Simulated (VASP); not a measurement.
# TePt with PBEsol: from relaxation to properties, part 2 of 5

How well does PBEsol reproduce what experiment finds for TePt? The cell is relaxed first, and properties follow on it. The start is a cell from a database of measured crystal structures.

VASP 6.6.1; PBEsol; plane waves and PAW (Te, Pt).

Still holding for the runs below: The k-mesh is coarse for a metal.

So far. Step 2 (Relaxing cell and atoms (PBEsol)): It ends with a largest force of 0.007 eV/Å and a pressure of 0.01 GPa. The volume lies -0.9 % from that of the database's start, which holds the thermal and zero-point expansion of its experiment.

The database entry behind the starting cell differs from later determinations by our own check (c about 0.8 % long), so it need not match the best structure at ambient conditions.

### 3. Single point with fields (PBEsol)

The relaxed cell gets a fresh self-consistent run, on a basis set for its own volume, to fix the density and to check the remaining stress.

INCAR reads:

```
SYSTEM = TePt
PREC = Accurate
ENCUT = 400
EDIFF = 1E-06
NELM = 100
ISMEAR = 0
SIGMA = 0.05
LREAL = .FALSE.
ALGO = Normal
GGA = PS
NBANDS = 22
LASPH = .TRUE.
LORBIT = 11
LWAVE = .FALSE.
LCHARG = .TRUE.
ISIF = 2
LELF = .TRUE.
LVHAR = .TRUE.
```

POSCAR reads:

```
TePt
1.0
   -3.9543941672      0.0000000000      0.0000000000
    1.9771970836     -3.4246058054      0.0000000000
    1.9771970836      1.1415352685      6.6265692397
Te Pt
2 2
Direct
    0.1974739032      0.0987369516      0.2962108549
    0.8025260968      0.9012630484      0.7037891451
    0.7400761124      0.3700380562      0.1101141686
    0.2599238876      0.6299619438      0.8898858314
```

KPOINTS reads:

```
Automatic mesh
0
Gamma
7 7 7
0 0 0
```

PAW data sets: Te and Pt (PBE family, release 64).

On the command line:

```sh
> mpirun -np 4 vasp_std
```

Log:

```text
[banner, memory and clock lines left out]
running    4 mpi-ranks, on    1 nodes
 distrk:  each k-point on    4 cores,    1 groups
 distr:  one band on    1 cores,    4 groups

 POSCAR found type information on POSCAR TePt
 POSCAR found :  2 types and       4 ions
 [... a notice as in an earlier step ...]

 LDA part: xc-table for (Slater+PW92), standard interpolation
|                                                                             |
|           W    W    AA    RRRRR   N    N  II  N    N   GGGG   !!!           |
|           W    W   A  A   R    R  NN   N  II  NN   N  G    G  !!!           |
|           W    W  A    A  R    R  N N  N  II  N N  N  G       !!!           |
|           W WW W  AAAAAA  RRRRR   N  N N  II  N  N N  G  GGG   !            |
|           WW  WW  A    A  R   R   N   NN  II  N   NN  G    G                |
|           W    W  A    A  R    R  N    N  II  N    N   GGGG   !!!           |
|                                                                             |
|     The number of bands has been changed from the values supplied in        |
|     The orbitals not found in the WAVECAR file will be initialized with     |
|     random numbers, which is usually adequate. For correlated               |
|     calculations, however, you should redo the groundstate calculation.     |
|     I found NBANDS = 22. Now, NBANDS = 24.                                  |
|                                                                             |

 POSCAR, INCAR and KPOINTS ok, starting setup
 FFT: planning ... GRIDC
 FFT: planning ... GRID_SOFT
 FFT: planning ... GRID
 WAVECAR not read
 entering main loop
       N       E                     dE             d eps       ncg     rms          rms(c)
DAV:   1     0.136909162709E+03    0.13691E+03   -0.12052E+04  2112   0.956E+02
DAV:   2    -0.174494546613E+02   -0.15436E+03   -0.14290E+03  2568   0.203E+02
DAV:   3    -0.230532812142E+02   -0.56038E+01   -0.55276E+01  2520   0.389E+01
DAV:   4    -0.231246123475E+02   -0.71331E-01   -0.71311E-01  2632   0.483E+00
DAV:   5    -0.231257273894E+02   -0.11150E-02   -0.11150E-02  2672   0.556E-01    0.166E+01
DAV:   6    -0.225295304633E+02    0.59620E+00   -0.17774E+00  2264   0.106E+01    0.935E+00
DAV:   7    -0.224110570781E+02    0.11847E+00   -0.31574E-01  2224   0.517E+00    0.321E+00
DAV:   8    -0.223639524880E+02    0.47105E-01   -0.12441E-01  2320   0.292E+00    0.107E+00
DAV:   9    -0.223635754796E+02    0.37701E-03   -0.12076E-02  2472   0.633E-01    0.377E-01
DAV:  10    -0.223629918123E+02    0.58367E-03   -0.28413E-03  2416   0.351E-01    0.125E-01
DAV:  11    -0.223629527681E+02    0.39044E-04   -0.13997E-04  2440   0.641E-02    0.565E-02
DAV:  12    -0.223629508436E+02    0.19246E-05   -0.12975E-05  2544   0.244E-02    0.412E-02
DAV:  13    -0.223629493918E+02    0.14517E-05   -0.37938E-06  2344   0.145E-02    0.112E-02
DAV:  14    -0.223629490818E+02    0.31009E-06   -0.87824E-07  1208   0.565E-03
   1 F= -.22362949E+02 E0= -.22361653E+02  d E =-.259243E-02
```

It took 16 s on 4 MPI ranks of Intel Xeon 6975P-C (Granite Rapids), shared host; peak memory 0.55 GiB.

Parts of OUTCAR (step 3):

```text
  LATTYP: Found a trigonal (rhomboedric) cell.
 ALAT       =     7.0088394878
 COS(alpha) =     0.8408386223

The static configuration has the point symmetry D_3d.

 Found     44 irreducible k-points:

   k-points           NKPTS =     44   k-points in BZ     NKDIM =     44   number of bands    NBANDS=     24

   ENCUT  =  400.0 eV  29.40 Ry    5.42 a.u.   6.45  6.45 11.43*2*pi/ulx,y,z

   NELECT =      32.0000    total number of electrons

 E-fermi :   8.3695

 k-point     1 :       0.0000    0.0000    0.0000
  band No.  band energies     occupation
    ...
      9       5.3682      2.00000
     10       5.3682      2.00000
     11       6.4735      2.00000
     12       6.4735      2.00000
     13       6.6940      2.00000
     14       9.0646      0.00000
     15       9.0646      0.00000
     16       9.3092      0.00000
     17       9.6505      0.00000
     18      11.3016      0.00000
    ...

 k-point     2 :       0.1429   -0.0000   -0.0000
  band No.  band energies     occupation
    ...
     10       5.0300      2.00000
     11       6.4414      2.00000
     12       6.4796      2.00000
     13       6.7497      2.00000
     14       7.2807      2.00000
     15       9.3087      0.00000
     16       9.8086      0.00000
     17      10.1822      0.00000
     18      10.3444      0.00000
     19      10.7331      0.00000
    ...

  Total        0.0169433      0.0169433      0.0042943      0.0000000      0.0000000      0.0000000
  in kB        0.3025034      0.3025034      0.0766697      0.0000000      0.0000000      0.0000000
  external PRESSURE =       0.2272255 kB  Pullay stress =       0.0000000 kB

  energy-cutoff  :      400.00
  volume of cell :       89.74
      direct lattice vectors                 reciprocal lattice vectors
    -3.954394167  0.000000000  0.000000000    -0.252883238 -0.146002205  0.100605101
     1.977197084 -3.424605805  0.000000000     0.000000000 -0.292004411  0.050302550
     1.977197084  1.141535268  6.626569240     0.000000000  0.000000000  0.150907651

 POSITION                                       TOTAL-FORCE (eV/Angst)
 -----------------------------------------------------------------------------------
      0.00000      0.00000      1.96286         0.000000      0.000000      0.007432
     -0.00000     -2.28307      4.66371        -0.000000     -0.000000     -0.007432
     -1.97720     -1.14154      0.72968         0.000000     -0.000000     -0.003127
      1.97720     -1.14154      5.89689         0.000000      0.000000      0.003127
 -----------------------------------------------------------------------------------
    total drift:                                0.000000      0.000000      0.000000

  FREE ENERGIE OF THE ION-ELECTRON SYSTEM (eV)
  ---------------------------------------------------
  free  energy   TOTEN  =       -22.3629490818 eV

  energy  without entropy=      -22.3603566472  energy(sigma->0) =      -22.36165286

[... 3 parts as in an earlier step ...]

[... 7 further parts left out ...]
```

This step gave:

```
SCF cycles : 14
bands      : 24
pressure   : 0.02272 GPa
```

Valence electrons inside each PAW sphere by angular momentum. Sphere charges, by row:

| atom | s (e) | p (e) | d (e) | tot (e) |
| --- | --- | --- | --- | --- |
| Te1 | 1.392 | 1.846 | 0.091 | 3.328 |
| Te2 | 1.392 | 1.846 | 0.091 | 3.328 |
| Pt3 | 0.685 | 0.595 | 8.138 | 9.418 |
| Pt4 | 0.685 | 0.595 | 8.138 | 9.418 |

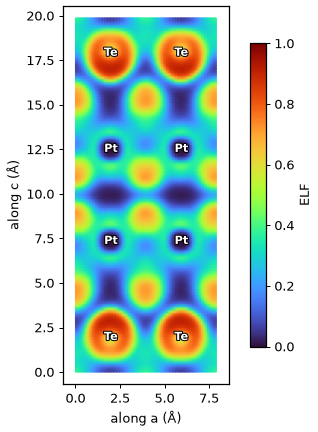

ELF in the ac plane of the conventional cell at fractional y = 0.000, with atoms of Te and Pt within 0.2 Å of it. It is the smooth field of the valence electrons, not physical close to the nuclei. The map starts off the cell's origin, so that atoms lie inside it.

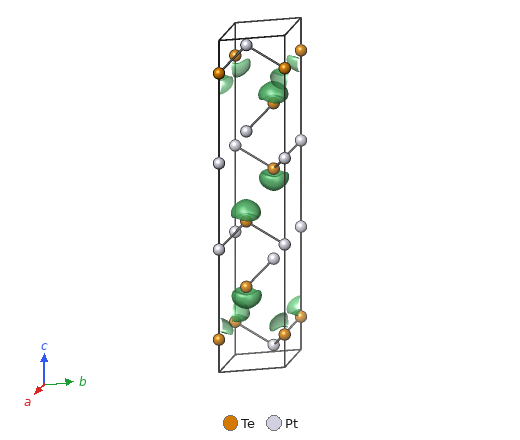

Surface of ELF = 0.83. Bonds to atoms that aren't drawn are left out.

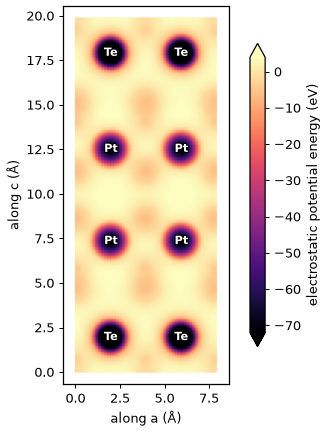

Electrostatic potential energy in the ac plane of the conventional cell at fractional y = 0.000, with atoms of Te and Pt within 0.2 Å of it. With pseudopotentials it is smooth inside the atoms' cores, unlike the true potential. The map starts off the cell's origin, so that atoms lie inside it.

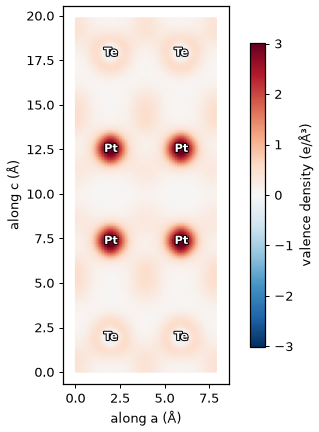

Valence density in the ac plane of the conventional cell at fractional y = 0.000, with atoms of Te and Pt within 0.2 Å of it. It is the smooth field of the valence electrons, not physical close to the nuclei. The map starts off the cell's origin, so that atoms lie inside it.

In this run the pressure is 0.02 GPa, small enough to go on.

### 4. Band structure (PBEsol)

Levels along the symmetry lines show where the bands peak and cross; KPOINTS_OPT computes them in the converged potential.

INCAR reads:

```
SYSTEM = TePt
PREC = Accurate
ENCUT = 400
EDIFF = 1E-06
NELM = 100
ISMEAR = 0
SIGMA = 0.05
LREAL = .FALSE.
ALGO = Normal
GGA = PS
NBANDS = 30
LASPH = .TRUE.
LORBIT = 11
LWAVE = .FALSE.
LCHARG = .FALSE.
KPAR = 4
```

POSCAR is that of step 3.

KPOINTS is that of step 3.

KPOINTS_OPT reads:

```
Line mode
16
Line-mode
Reciprocal
  0.00000000   0.00000000   0.00000000 GAMMA
  0.00000000  -0.50000000   0.00000000 L

  0.00000000  -0.50000000   0.00000000 L
 -0.37290095  -0.31354952   0.18645048 B1

 -0.31354952  -0.31354952  -0.18645048 B
  0.00000000   0.00000000  -0.50000000 Z

  0.00000000   0.00000000  -0.50000000 Z
  0.00000000   0.00000000   0.00000000 GAMMA

  0.00000000   0.00000000   0.00000000 GAMMA
 -0.34322524  -0.34322524   0.34322524 X

 -0.34322524  -0.31354952   0.00000000 Q
 -0.50000000   0.00000000   0.00000000 F

 -0.50000000   0.00000000   0.00000000 F
 -0.47032429   0.00000000  -0.18645048 P1

 -0.47032429   0.00000000  -0.18645048 P1
  0.00000000   0.00000000  -0.50000000 Z

  0.00000000  -0.50000000   0.00000000 L
  0.00000000  -0.47032429  -0.34322524 P
```

On the command line:

```sh
> mpirun -np 4 vasp_std
```

Log:

```text
[banner, memory and clock lines left out]
running    4 mpi-ranks, on    1 nodes
 distrk:  each k-point on    1 cores,    4 groups
 distr:  one band on    1 cores,    1 groups

 POSCAR found type information on POSCAR TePt
 POSCAR found :  2 types and       4 ions
 [... a notice as in an earlier step ...]

 LDA part: xc-table for (Slater+PW92), standard interpolation
 POSCAR, INCAR and KPOINTS ok, starting setup
 FFT: planning ... GRIDC
 FFT: planning ... GRID_SOFT
 FFT: planning ... GRID
 WAVECAR not read
 entering main loop
       N       E                     dE             d eps       ncg     rms          rms(c)
DAV:   1     0.132556242420E+03    0.13256E+03   -0.11708E+04  2640   0.766E+02
DAV:   2    -0.173719845865E+02   -0.14993E+03   -0.13931E+03  2964   0.178E+02
DAV:   3    -0.230599987145E+02   -0.56880E+01   -0.56206E+01  3268   0.331E+01
DAV:   4    -0.231241823604E+02   -0.64184E-01   -0.64166E-01  2996   0.392E+00
DAV:   5    -0.231257128693E+02   -0.15305E-02   -0.15305E-02  3132   0.584E-01    0.166E+01
DAV:   6    -0.225310354989E+02    0.59468E+00   -0.13811E+00  2994   0.844E+00    0.936E+00
DAV:   7    -0.224137573853E+02    0.11728E+00   -0.18893E-01  2888   0.415E+00    0.333E+00
DAV:   8    -0.223637531475E+02    0.50004E-01   -0.10553E-01  2958   0.248E+00    0.969E-01
DAV:   9    -0.223634856662E+02    0.26748E-03   -0.10336E-02  3090   0.483E-01    0.278E-01
DAV:  10    -0.223629973376E+02    0.48833E-03   -0.16298E-03  3026   0.234E-01    0.160E-01
DAV:  11    -0.223629503714E+02    0.46966E-04   -0.11835E-04  3124   0.502E-02    0.658E-02
DAV:  12    -0.223629492010E+02    0.11704E-05   -0.11107E-05  3090   0.191E-02    0.338E-02
DAV:  13    -0.223629491338E+02    0.67252E-07   -0.12935E-06  2378   0.660E-03
   1 F= -.22362949E+02 E0= -.22361653E+02  d E =-.259254E-02
 Start KPOINTS_OPT (optional k-point list driver)
k-point batch [1-44\144]
       N       E                     dE             ncg
DAV:   1     0.122979690797E+05   -0.17592E+05     2640
DAV:   2     0.576399740336E+04   -0.65340E+04     3050
DAV:   3     0.551733129307E+04   -0.24667E+03     3204
DAV:   4     0.551425833411E+04   -0.30730E+01     2952
DAV:   5     0.551417971595E+04   -0.78618E-01     3208
DAV:   6     0.551417693937E+04   -0.27766E-02     3044
DAV:   7     0.551417683507E+04   -0.10430E-03     3230
DAV:   8     0.551417683068E+04   -0.43897E-05     2362
DAV:   9     0.551417683048E+04   -0.20681E-06     2028
[...]
k-point batch [133-144\144]
       N       E                     dE             ncg
DAV:   1     0.258477434746E+05   -0.74206E+04      720
DAV:   2     0.240537980097E+05   -0.17939E+04      820
DAV:   3     0.239878121951E+05   -0.65986E+02      870
DAV:   4     0.239869740403E+05   -0.83815E+00      866
DAV:   5     0.239869521516E+05   -0.21889E-01      870
DAV:   6     0.239869513479E+05   -0.80369E-03      866
DAV:   7     0.239869513141E+05   -0.33716E-04      856
DAV:   8     0.239869513127E+05   -0.14741E-05      714
DAV:   9     0.239869513126E+05   -0.69507E-07      566
```

Wall time 39 s (4 MPI ranks); peak memory 1 GiB; 1.9 min of CPU time.

From OUTCAR (step 4):

```text
The static configuration has the point symmetry D_3d.

 Found     44 irreducible k-points:

   k-points           NKPTS =     44   k-points in BZ     NKDIM =     44   number of bands    NBANDS=     30

   NELECT =      32.0000    total number of electrons

 E-fermi :   8.3695

 k-point     1 :       0.0000    0.0000    0.0000
  band No.  band energies     occupation
    ...
      9       5.3681      2.00000
     10       5.3681      2.00000
     11       6.4734      2.00000
     12       6.4734      2.00000
     13       6.6939      2.00000
     14       9.0646      0.00000
     15       9.0646      0.00000
     16       9.3092      0.00000
     17       9.6505      0.00000
     18      11.3015      0.00000
    ...

 k-point     2 :       0.1429   -0.0000   -0.0000
  band No.  band energies     occupation
    ...
     10       5.0299      2.00000
     11       6.4413      2.00000
     12       6.4794      2.00000
     13       6.7496      2.00000
     14       7.2807      2.00000
     15       9.3087      0.00000
     16       9.8086      0.00000
     17      10.1821      0.00000
     18      10.3443      0.00000
     19      10.7332      0.00000
    ...

  Total        0.0199402      0.0199402      0.0077577      0.0000000      0.0000000      0.0000000
  in kB        0.3560082      0.3560082      0.1385041      0.0000000      0.0000000      0.0000000
  external PRESSURE =       0.2835068 kB  Pullay stress =       0.0000000 kB

 POSITION                                       TOTAL-FORCE (eV/Angst)
 -----------------------------------------------------------------------------------
      0.00000      0.00000      1.96286        -0.000000      0.000000      0.007620
     -0.00000     -2.28307      4.66371         0.000000     -0.000000     -0.007620
     -1.97720     -1.14154      0.72968         0.000000     -0.000000     -0.002758
      1.97720     -1.14154      5.89689        -0.000000      0.000000      0.002758
 -----------------------------------------------------------------------------------
    total drift:                                0.000000      0.000000      0.000000

  FREE ENERGIE OF THE ION-ELECTRON SYSTEM (eV)
  ---------------------------------------------------
  free  energy   TOTEN  =       -22.3629491338 eV

  energy  without entropy=      -22.3603565966  energy(sigma->0) =      -22.36165287

[... 8 parts as in an earlier step ...]

[... 5 further parts left out ...]
```

Spin-orbit coupling is off here; with elements this heavy it splits and shifts levels by tenths of an eV or more. The cell is typed on its shortest vectors, so the axes of tensors and the coordinates of k-points follow the printed cell and not the standard setting.

This step gave:

```yaml
scf_cycles: 13
bands: 30
pressure: 0.02835 GPa
```

The electronic bands at the labelled points (eV, zero at the Fermi level; # counts the bands kept):

| point | #11 | #12 | #13 | #14 | #15 | #16 | #17 | #18 |
| --- | --- | --- | --- | --- | --- | --- | --- | --- |
| Γ | -1.68 | 0.70 | 0.70 | 0.94 | 1.28 | 2.93 | 2.93 | 4.64 |
| L | -2.45 | -1.94 | -1.78 | -0.99 | 0.38 | 1.37 | 2.01 | 3.84 |
| B1 | -2.29 | -2.00 | -1.22 | -1.19 | -0.30 | 1.20 | 3.41 | 3.45 |
| jump to B | -2.29 | -2.00 | -1.22 | -1.19 | -0.30 | 1.20 | 3.41 | 3.45 |
| Z | -1.62 | -1.61 | 1.30 | 1.30 | 1.97 | 1.97 | 3.60 | 4.61 |
| Γ | -1.68 | 0.70 | 0.70 | 0.94 | 1.28 | 2.93 | 2.93 | 4.64 |
| X | -2.26 | -2.01 | -1.47 | -0.73 | -0.67 | 1.26 | 3.09 | 4.14 |
| jump to Q | -2.26 | -2.01 | -1.47 | -0.73 | -0.67 | 1.26 | 3.09 | 4.14 |
| F | -2.42 | -1.73 | -1.73 | -1.33 | -1.10 | 2.64 | 3.93 | 4.83 |
| P1 | -2.25 | -1.72 | -1.55 | -1.48 | -0.79 | 2.35 | 2.88 | 4.82 |
| Z | -1.62 | -1.61 | 1.30 | 1.30 | 1.97 | 1.97 | 3.60 | 4.61 |
| jump to L | -2.45 | -1.94 | -1.78 | -0.99 | 0.38 | 1.37 | 2.01 | 3.84 |
| P | -2.25 | -1.72 | -1.55 | -1.48 | -0.79 | 2.35 | 2.88 | 4.82 |

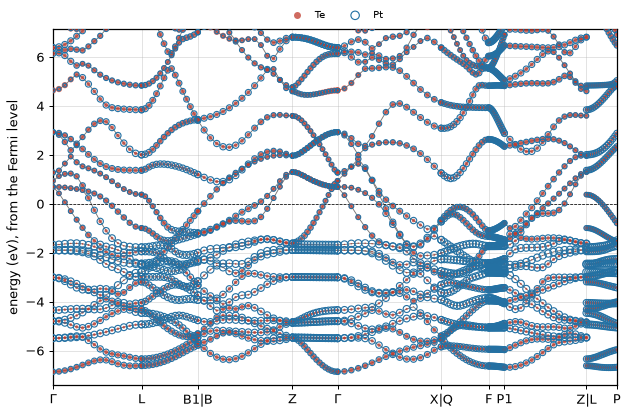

Electronic bands along the path; dots are coloured as in the legend, and their area grows with the weight.

There is no gap at this level.

[end of part 2 of 5]

[Lines on the potential files, build, host, timing and source positions are cut from VASP's logs without a mark.]

[Logs are printed without paths, hosts, clocks, repeated set-up lines and the standing remarks that a program may print on its own settings, such as how far it seeks lower states.]

[Hosts, paths, dates, database ids (printed as entryN), source tags and the programs' standing remarks are cut or masked in the printed files.]

[A measured line is paired with the nearest computed mode of its activity, which favours agreement.]

[In band tables of VASP the shares of atoms and orbitals are scaled to a sum of 1 inside the atoms' spheres.]
